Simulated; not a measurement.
# The (211) face of bcc K (8-atom slab): surface electronic structure, part 2 of 3

Wanted: the bands by layer, the work function or ionisation potential, and valence spectra of the (211) face of bcc K (8-atom slab).

DFT, PBEsol, plane-wave PAW, default files, scalar-relativistic.

So far, work function, upper face (eV): step 2 (relaxing the atoms) 2.25.

### 3. Layer-resolved bands, DOS and potential

This is the main run. States are solved along the surface zone's path and weighed by where they lie along the normal, since photoemission sees the top layers.

input.yaml

```yaml
crystal:
  lattice:
    - [8.6646822648, 0.0, 0.0]
    - [-11.0277774279, 3.8589182422, 0.0]
    - [0.0, 0.0, 27.9316812237]
  atoms:
    - { symbol: K, position: [0.1250621733, 0.1250621733, 0.7575052815] }
    - { symbol: K, position: [0.6938853506, 0.1938853506, 0.6913159834] }
    - { symbol: K, position: [0.4402789526, 0.4402789526, 0.6107442022] }
    - { symbol: K, position: [0.0833333332, 0.5833333332, 0.538184191] }
    - { symbol: K, position: [0.7500000002, 0.7500000002, 0.461815809] }
    - { symbol: K, position: [0.3930543808, 0.8930543808, 0.3892557978] }
    - { symbol: K, position: [0.1394479827, 0.1394479827, 0.3086840166] }
    - { symbol: K, position: [0.70827116, 0.20827116, 0.2424947185] }
kpoints:
  mp_grid: { grid: [14, 14, 1] }
scf:
  occupations: { method: fermi_dirac, width: 0.05 }
  n_extra_bands: 30
hamiltonian:
  xc: pbesol
  pseudopotentials: { kind: paw }
output:
  forces: true
  write_potential: true
  volumetric_format: []
  efg: { contact_densities: true }
  dos:
    projected: true
    de: 0.05
    e_range: [-30, 12]
    method: { smearing: { sigma: 0.15, scheme: gaussian } }
  eigenstates:
    kpoints:
      - [0.5, 0.0, 0.0]
      - [0.45833333, 0.0, 0.0]
      - [0.41666667, 0.0, 0.0]
      - [0.375, 0.0, 0.0]
      - [0.33333333, 0.0, 0.0]
      - [0.29166667, 0.0, 0.0]
      # [... 40 more points ...]
      - [0.25, -0.25, 0.0]
      - [0.375, -0.375, 0.0]
    e_range: [-8.0, 4.0]
    unfold:
      supercell_matrix: [[1, 0, 0], [0, 1, 0], [0, 0, 1]]
      layers:
        axis: 3
        edges: [0.099288, 0.34897, 0.393524, 0.606476, 0.65103, 0.900711]
```

The run is started by

```bash
dft run input.yaml --threads 4 --pin off --max-ram 10240MiB --backend cpu --events-out ev --progress --plain --runs-dir out
```

Numbers of over 12 decimals in the logs are rounded to 6 here.

The program printed:

```text
[...]
Crystal: 8 atoms, lattice volume = 933.932 Å³
Basis set: ecut = 420 eV, 18359 PW (Γ), FFT grids on a1+a2, −2a1−a2, a3, exchange–correlation on 64×100×384 points (8 copies of the dense FFT grid, shifted against one another)
Bands: 66, of which v1, the nominal top of the filled ones, is band 36 counted from 1 (35 counted from 0)
Symmetry: 4 space group operations
[...]
k-points: 64 of 196
[...]
SCF iter   1: F=—  HF=-12127.682747 eV  |F-HF|=—  |Δ(HF+E_count)|=         —  Δρ=9.44e-4  dr2=2.72e-2  ethr=1.77e-3  ⟨swp⟩=10.1  Hψ=25675  notcnv=0  defer=554
[...]
SCF iter   7: F=-12127.685205 eV  HF=-12127.685205 eV  |F-HF|=3.54e-9  |Δ(HF+E_count)|=   1.00e-7  Δρ=1.27e-6  dr2=3.10e-8  ethr=1.39e-10  ⟨swp⟩=24.6  Hψ=34738  notcnv=0
SCF 1 converged in 7 iterations: F = -12127.685205 eV  dr2 = 3.10e-8
[...]
NSCF: frozen V_eff on 48 k-points
[...]
SCF converged after 7 iterations
Free energy (F): -12127.685205 eV
[...]
Internal energy: -12127.631809 eV  (E = F + TS)
E sigma→0 (E₀):  -12127.658507 eV
Entropy (-TS):   -0.053396 eV (-6.675 meV/atom)
Fermi energy:    0.307328 eV
[...]
--- Forces (eV/Å), atoms counted from 1 ---
  atom   1  K      0.00198446    -0.00324061     0.00241971
  atom   2  K     -0.00002666     0.00004353     0.00079957
  atom   3  K     -0.00136176     0.00222375    -0.00392316
  atom   4  K      0.00632973    -0.01033641     0.03520271
  atom   5  K     -0.00632973     0.01033641    -0.03520271
  atom   6  K      0.00136176    -0.00222375     0.00392316
  atom   7  K      0.00002666    -0.00004353    -0.00079957
  atom   8  K     -0.00198446     0.00324061    -0.00241971
  max |Σ_I F_I| component: 2.60e-18 eV/Å
--- PAW observables at the nuclei: V_zz in 10²¹ V/m², potentials from the cell's mean, atoms counted from 1 ---
  atom   1  K  V_zz =    +0.600178   η = 0.7856   by run symmetry: allowed
            electrostatic potential = -2056.299235 V   contact ρ = 34670.162680 e/Å³
  atom   2  K  V_zz =    +0.313545   η = 0.6762   by run symmetry: allowed
            electrostatic potential = -2056.567953 V   contact ρ = 34669.636765 e/Å³
  atom   3  K  V_zz =    +0.071569   η = 0.7470   by run symmetry: allowed
            electrostatic potential = -2056.643244 V   contact ρ = 34669.551081 e/Å³
  atom   4  K  V_zz =    -0.021212   η = 0.7996   by run symmetry: allowed
            electrostatic potential = -2056.654856 V   contact ρ = 34669.525645 e/Å³
  atom   5  K  V_zz =    -0.021212   η = 0.7996   by run symmetry: allowed
            electrostatic potential = -2056.654856 V   contact ρ = 34669.525645 e/Å³
  atom   6  K  V_zz =    +0.071569   η = 0.7470   by run symmetry: allowed
            electrostatic potential = -2056.643244 V   contact ρ = 34669.551081 e/Å³
  atom   7  K  V_zz =    +0.313545   η = 0.6762   by run symmetry: allowed
            electrostatic potential = -2056.567953 V   contact ρ = 34669.636765 e/Å³
  atom   8  K  V_zz =    +0.600178   η = 0.7856   by run symmetry: allowed
            electrostatic potential = -2056.299235 V   contact ρ = 34670.162680 e/Å³
--- Band table (eV; the first three rows and the last of 64) ---
  k-point 0: bands = [... 32 lower, -1.8248, -1.5122, -1.0049, -0.3240, 0.3996, 0.8293, 1.0290, 1.1012, ... 26 higher]
  k-point 1: bands = [... 32 lower, -1.7654, -1.4539, -0.9486, -0.2715, 0.4441, 0.6253, 0.9045, 1.1407, ... 26 higher]
  k-point 2: bands = [... 32 lower, -1.5888, -1.2810, -0.7815, -0.1157, 0.4236, 0.5642, 0.7182, 1.1123, ... 26 higher]
  k-point 63: bands = [... 32 lower, -1.0610, -1.0610, -0.7645, -0.7645, -0.2841, -0.2841, 0.3394, 0.3394, ... 26 higher]
```

It took 76 s on 4 threads of Intel Xeon Platinum 8488C (Sapphire Rapids), shared host; peak memory 3.6 GiB; 4.9 min of CPU time.

Numbers from this step:

* free energy: -12127.6852 eV
* energy at zero smearing: -12127.6585 eV
* smearing term TS: 0.05340 eV
* Fermi energy: 0.3073 eV
* zero of energy: Fermi level
* share of occupied states in no projected shell: 0.0048 of the occupied states in the window
* DOS at the Fermi level: 6.346 states/eV/cell
* work function, upper face: 2.254 eV
* work function, lower face: 2.254 eV

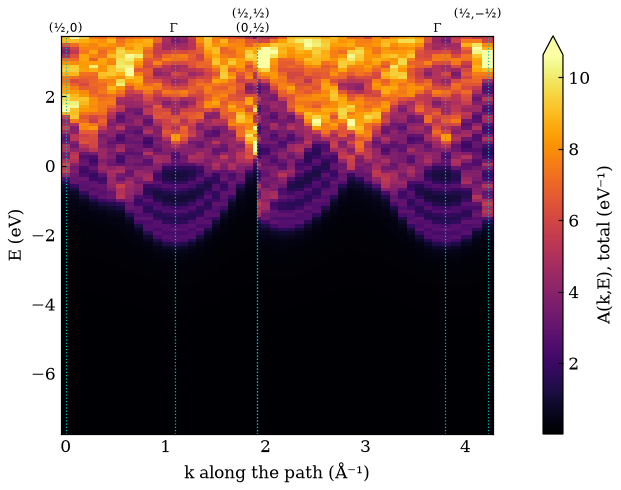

A(k,E), total over k along the path and E. Zero: Fermi level.

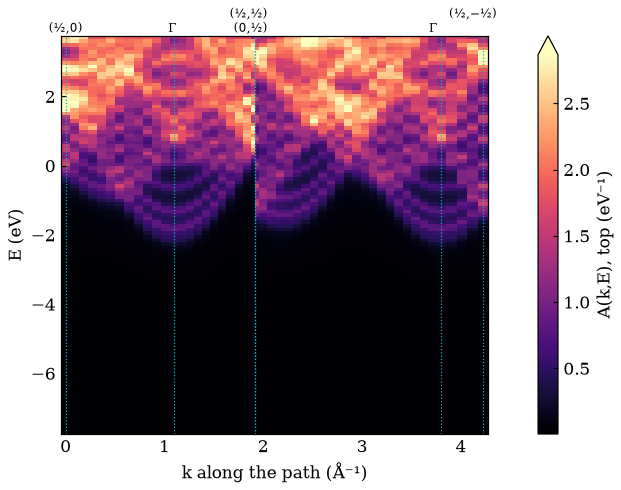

A(k,E), top over k along the path and E. Zero: Fermi level.

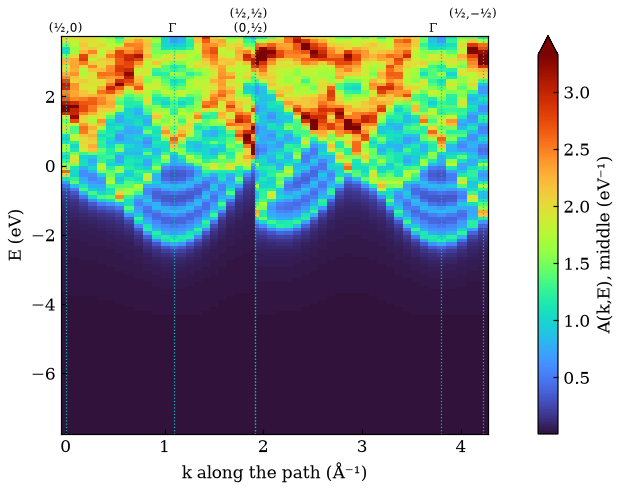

A(k,E), middle over k along the path and E. Zero: Fermi level.

Peaks of A(k,E) at the labelled points: for each region the eleven nearest the zero at most, each over 6 % of that point's highest, and the highest may be left out; weight and spread sum the levels within three half widths or 0.3 eV, so near peaks share levels. Peaks of the spectral function, the first 40 of 124 rows:

| point | weight on | E (eV) | A (1/eV) | weight near the peak | rms spread of levels (eV) |
| --- | --- | --- | --- | --- | --- |
| (½,0) | total | -0.18 | 5.747 | 4 | 0.134 |
| (½,0) | total | 0.06 | 6.017 | 5 | 0.243 |
| (½,0) | total | 0.5 | 5.247 | 4 | 0.222 |
| (½,0) | total | 1.08 | 5.755 | 3 | 0.214 |
| (½,0) | total | 1.64 | 11.88 | 9 | 0.187 |
| (½,0) | total | 1.98 | 9.965 | 10 | 0.247 |
| (½,0) | total | 2.26 | 8.471 | 8 | 0.273 |
| (½,0) | total | 2.8 | 9.442 | 7 | 0.189 |
| (½,0) | total | 3.64 | 9.117 | 7 | 0.144 |
| (½,0) | top | 0.06 | 1.677 | 1.21 | 0.234 |
| (½,0) | top | 0.5 | 1.59 | 1.262 | 0.222 |
| (½,0) | top | 1.08 | 1.474 | 0.728 | 0.211 |
| (½,0) | top | 1.64 | 2.932 | 2.554 | 0.193 |
| (½,0) | top | 2 | 3.131 | 2.761 | 0.227 |
| (½,0) | top | 2.82 | 3.027 | 1.928 | 0.157 |
| (½,0) | top | 3.62 | 2.61 | 2.066 | 0.154 |
| (½,0) | middle | -0.18 | 2.638 | 1.43 | 0.111 |
| (½,0) | middle | 0.5 | 1.733 | 1.004 | 0.21 |
| (½,0) | middle | 1.08 | 2.021 | 1.057 | 0.209 |
| (½,0) | middle | 1.64 | 4.049 | 2.624 | 0.163 |
| (½,0) | middle | 2.3 | 3.118 | 2.49 | 0.235 |
| (½,0) | middle | 3.02 | 2.398 | 1.413 | 0.166 |
| (½,0) | middle | 3.62 | 2.066 | 1.368 | 0.124 |
| Γ | total | -2.12 | 2.704 | 2 | 0.156 |
| Γ | total | -1.82 | 2.821 | 2 | 0.156 |
| Γ | total | -1.32 | 2.601 | 1 | 0 |
| Γ | total | -0.64 | 2.582 | 1 | 0 |
| Γ | total | 0.1 | 3.063 | 2 | 0.215 |
| Γ | total | 0.82 | 8.69 | 6 | 0.206 |
| Γ | total | 1.34 | 6.924 | 5 | 0.257 |
| Γ | total | 1.7 | 4.72 | 6 | 0.319 |
| Γ | total | 2.1 | 7.318 | 5 | 0.2 |
| Γ | total | 2.64 | 6.121 | 5 | 0.282 |
| Γ | total | 3.18 | 7.458 | 5 | 0.158 |
| Γ | top | -1.82 | 0.851 | 0.473 | 0.143 |
| Γ | top | -1.32 | 0.817 | 0.324 | 0 |
| Γ | top | -0.64 | 0.679 | 0.259 | 0 |
| Γ | top | 0.1 | 0.869 | 0.433 | 0.196 |
| Γ | top | 0.84 | 2.433 | 1.518 | 0.188 |
| Γ | top | 1.34 | 2.057 | 1.482 | 0.253 |

The DOS has structure finer than the step of the table below, so its rows give means over 2.5 eV, whole bins alone (the curve runs from -17.8 to 3.58 eV). Peaks (eV: height): total -15.53: 122; K 4s 0.28: 6.42; K 4p* 3.17: 18.7; K 3p -15.53: 121.

* holds the states left over by the projection beside any projected weight of its own. DOS against E, zero at the Fermi level; means over each step; values in states/eV/cell:

| E (eV) | total | K 4s | K 4p* | K 3p |
| --- | --- | --- | --- | --- |
| -15.0 | 19.2 | 0.0361 | 0 | 19.2 |
| -12.5 | 0 | 0 | 0 | 0 |
| -10.0 | 0 | 0 | 0 | 0 |
| -7.5 | 0 | 0 | 0 | 0 |
| -5.0 | 0 | 0 | 0 | 0 |
| -2.5 | 0.780 | 0.768 | 0.0118 | 0 |
| 0.0 | 6.86 | 4.56 | 2.30 | 0 |

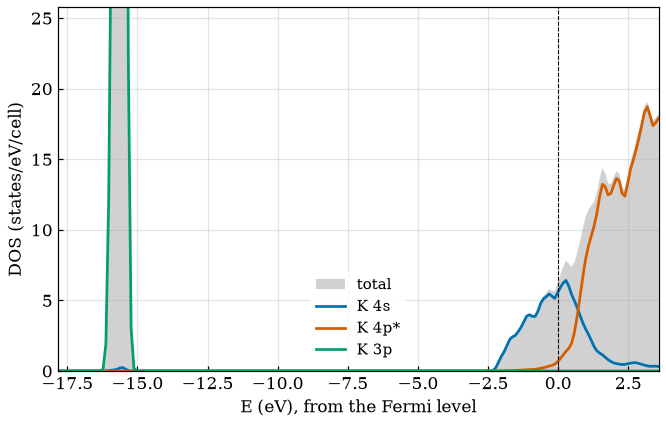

DOS against E. The peaks of deep states run off the scale.

Simulated valence spectra by photon energy, shown to 13 eV, since a deeper line would dwarf them at some energies; the 100 % can be that line's tail at the edge; this run's widths, added to any smearing of the DOS itself: Gaussian 0.35 eV, Lorentzian 0.2 eV plus 0.05 an eV of depth. Intensity against binding energy, zero at the Fermi level; values in % of the maximum within 13 eV:

| binding energy (eV) | 21.2 eV | 60 eV | 1486.7 eV | 2150 eV | 5414.7 eV |
| --- | --- | --- | --- | --- | --- |
| 0 | 58.0 | 58.4 | 39.5 | 55.8 | 58.3 |
| 2 | 24.9 | 25.2 | 20.1 | 27.4 | 27.2 |
| 4 | 0.772 | 5.52 | 5.85 | 6.06 | 2.86 |
| 6 | 0.263 | 7.24 | 7.98 | 8.05 | 3.30 |
| 8 | 0.133 | 11.2 | 12.5 | 12.5 | 4.98 |
| 10 | 0.0805 | 20.4 | 22.9 | 22.9 | 8.97 |
| 12 | - | 48.2 | 54.8 | 54.8 | 21.4 |

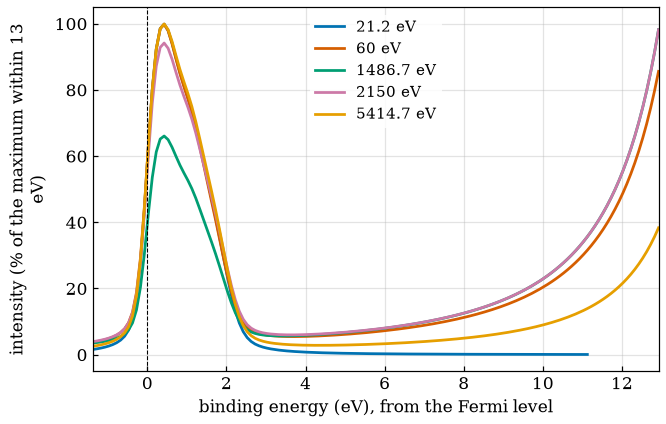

Intensity, plotted against binding energy.

Maxima picked by a test of local sharpness, so broad peaks and shoulders can be missing; peaks within 0.45 eV of a curve's cut are left out. Valence peaks, by row:

| photon energy (eV) | binding energy (eV) | height (% of the maximum within 13 eV) | main shell | its share (%) |
| --- | --- | --- | --- | --- |
| 21.2 | 0.4 | 100 | K 4s | 98.73 |
| 60 | 15.65 | 2294 | K 3p | 99.96 |
| 60 | 0.4 | 100 | K 4s | 95.84 |
| 1487 | 15.6 | 2572 | K 3p | 99.97 |
| 1487 | 0.4 | 66.13 | K 4s | 94.4 |
| 2150 | 15.6 | 2571 | K 3p | 99.96 |
| 2150 | 0.4 | 94.25 | K 4s | 96.07 |
| 5415 | 15.6 | 1002 | K 3p | 99.88 |
| 5415 | 0.4 | 100 | K 4s | 98.56 |

The planar mean, electrostatic potential oscillates, so the rows of the table below give means over windows of 2.04 Å about each position, cut where the curve ends. Its maxima inside the range that stand out by 2 % of the span (Å: eV): 7.7: -0.143, 9.7: 0.780, 11.9: 0.364, 14.0: 0.570, 16.0: 0.364, 18.2: 0.780, 20.2: -0.143. Its minima: 6.8: -2.13, 8.6: -1.95, 10.9: -1.87, 12.9: -1.89, 15.0: -1.89, 17.0: -1.87, 19.3: -1.95, 21.1: -2.13.

From the Fermi level. Table of planar mean, electrostatic potential by z; means over each step:

| z (Å) | planar mean, electrostatic potential (eV) |
| --- | --- |
| 1.02 | 2.25 |
| 3.06 | 2.23 |
| 5.10 | 1.60 |
| 7.14 | -1.12 |
| 9.18 | -0.562 |
| 11.22 | -0.760 |
| 13.26 | -0.709 |
| 15.30 | -0.781 |
| 17.34 | -0.636 |
| 19.38 | -0.882 |
| 21.42 | -0.701 |
| 23.46 | 2.01 |
| 25.50 | 2.24 |
| 27.54 | 2.25 |

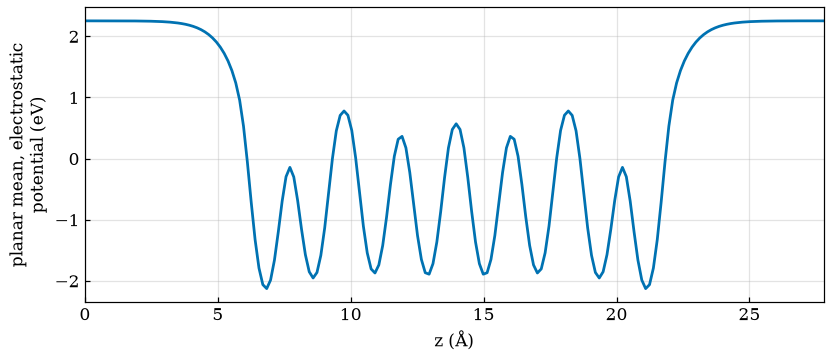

Planar mean, electrostatic potential against z.

The spectra weight each projected shell by its atomic cross section (Dirac–Hartree–Slater) and angular factor, for linear light with the analyser at 0° from the polarisation. Broadening, on top of any smearing of the DOS itself: a Gaussian of 0.35 eV and a Lorentzian of 0.2 eV plus 0.05 times the binding energy (full widths), Fermi edge at 20 K. Each atom is damped by exp[−depth/(λ cos θ)], θ = 30° from the normal, λ from the universal curve. Curves are cut 10 eV under the photon energy, above any shell that the free atom's threshold puts out of reach, or at the lower edge of the window: 11.2 eV at 21.2 eV, 17.9 eV at 60 eV, 17.9 eV at 1486.7 eV, 17.9 eV at 2150 eV and 17.9 eV at 5414.7 eV. A star in tables and legends marks shells that hold the states left over by the projection (0.5 % of the filled ones), a stand-in for orbitals that the files don't project on. Dipole terms alone, which is rough above 3 keV; no background, satellites or final-state effects.

How the area divides among the shells (%):

| shell | 21.2 eV | 60 eV | 1486.7 eV | 2150 eV | 5414.7 eV |
| --- | --- | --- | --- | --- | --- |
| K 4s | 99.0 | 3.8 | 2.3 | 3.4 | 8.9 |
| K 3p | 0.0 | 96.2 | 97.6 | 96.6 | 91.1 |

Cross sections used, in Mb an electron:

| shell | 21.2 eV | 60 eV | 1486.7 eV | 2150 eV | 5414.7 eV |
| --- | --- | --- | --- | --- | --- |
| K 4s | 0.052 | 0.018 | 9.0e-5 | 4.1e-5 | 4.5e-6 |
| K 3p | - | 0.18 | 8.2e-4 | 2.7e-4 | 1.4e-5 |

Regions along c: top from 18.2 to 25.2 Å, middle from 11.0 to 16.9 Å.

States with weight above 0.08 nearest the zero at (½,0) of the zone, within the window kept, -2.1 to 3.7 eV (levels that the program groups as degenerate share a row):

| E (eV) | weight, total | weight, top | weight, middle |
| --- | --- | --- | --- |
| -0.21 | 1.00 | 0.14 | 0.54 |
| -0.18 | 1.00 | 0.12 | 0.56 |
| 0.05 | 1.00 | 0.31 | 0.18 |
| 0.09 | 1.00 | 0.32 | 0.14 |
| 0.47 | 1.00 | 0.31 | 0.34 |
| 0.55 | 1.00 | 0.32 | 0.34 |
| 1.04 | 1.00 | 0.28 | 0.30 |
| 1.10 | 1.00 | 0.23 | 0.42 |
| 1.52 | 1.00 | 0.22 | 0.33 |
| 1.59 | 1.00 | 0.36 | 0.14 |

States with weight above 0.08 nearest the zero at Γ of the zone, within the window kept, -2.1 to 3.7 eV (levels that the program groups as degenerate share a row):

| E (eV) | weight, total | weight, top | weight, middle |
| --- | --- | --- | --- |
| -1.31 | 1.00 | 0.32 | 0.34 |
| -0.63 | 1.00 | 0.26 | 0.33 |
| 0.09 | 1.00 | 0.31 | 0.20 |
| 0.52 | 1.00 | 0.13 | 0.57 |
| 0.72 | 1.00 | 0.12 | 0.57 |
| 0.79 | 1.00 | 0.35 | 0.25 |
| 0.85 | 1.00 | 0.33 | 0.15 |
| 0.89 | 1.00 | 0.29 | 0.18 |
| 1.21 | 1.00 | 0.30 | 0.36 |
| 1.34 | 1.00 | 0.34 | 0.30 |

States with weight above 0.08 nearest the zero at (0,½) of the zone, within the window kept, -2.1 to 3.7 eV (levels that the program groups as degenerate share a row):

| E (eV) | weight, total | weight, top | weight, middle |
| --- | --- | --- | --- |
| 0.38 | 2.00 | 0.27 | 1.14 |
| 0.44 | 2.00 | 0.33 | 0.97 |
| 0.63 | 2.00 | 0.55 | 0.44 |
| 0.72 | 2.00 | 0.65 | 0.29 |
| 1.05 | 2.00 | 0.62 | 0.70 |
| 1.10 | 2.00 | 0.51 | 0.86 |
| 1.60 | 2.00 | 0.55 | 0.65 |
| 1.66 | 2.00 | 0.64 | 0.52 |
| 1.98 | 2.00 | 0.79 | 0.23 |
| 2.42 | 2.00 | 0.66 | 0.37 |

States with weight above 0.08 nearest the zero at (½,½) of the zone, within the window kept, -2.1 to 3.7 eV (levels that the program groups as degenerate share a row):

| E (eV) | weight, total | weight, top | weight, middle |
| --- | --- | --- | --- |
| -1.37 | 2.00 | 0.30 | 1.06 |
| -1.07 | 2.00 | 0.64 | 0.32 |
| -0.59 | 2.00 | 0.63 | 0.67 |
| 0.03 | 2.00 | 0.51 | 0.68 |
| 0.77 | 2.00 | 0.63 | 0.39 |
| 1.35 | 2.00 | 0.69 | 0.51 |
| 1.91 | 2.00 | 0.55 | 0.39 |
| 2.57 | 2.00 | 0.51 | 0.63 |
| 2.81 | 2.00 | 0.30 | 0.29 |
| 2.98 | 2.00 | 0.33 | 0.85 |

The largest force component on a free atom is 0.004 eV/Å, so the atoms are at rest for these settings too. At the Fermi level the DOS is 6.35 states/eV a cell, and on the broadened curves K 4s holds 89 % of the total there.

[end of part 2 of 3]

[Logs are printed without paths, hosts, clocks, repeated set-up lines and the standing remarks that a program may print on its own settings, such as how far it seeks lower states.]

[Hosts, paths, dates, database ids (printed as entryN), source tags and the programs' standing remarks are cut or masked in the printed files.]

[Maps of the electrostatic potential energy from the program leave out the sawtooth potential of an applied field or a dipole correction, so their vacuum need not be flat; work functions include it.]
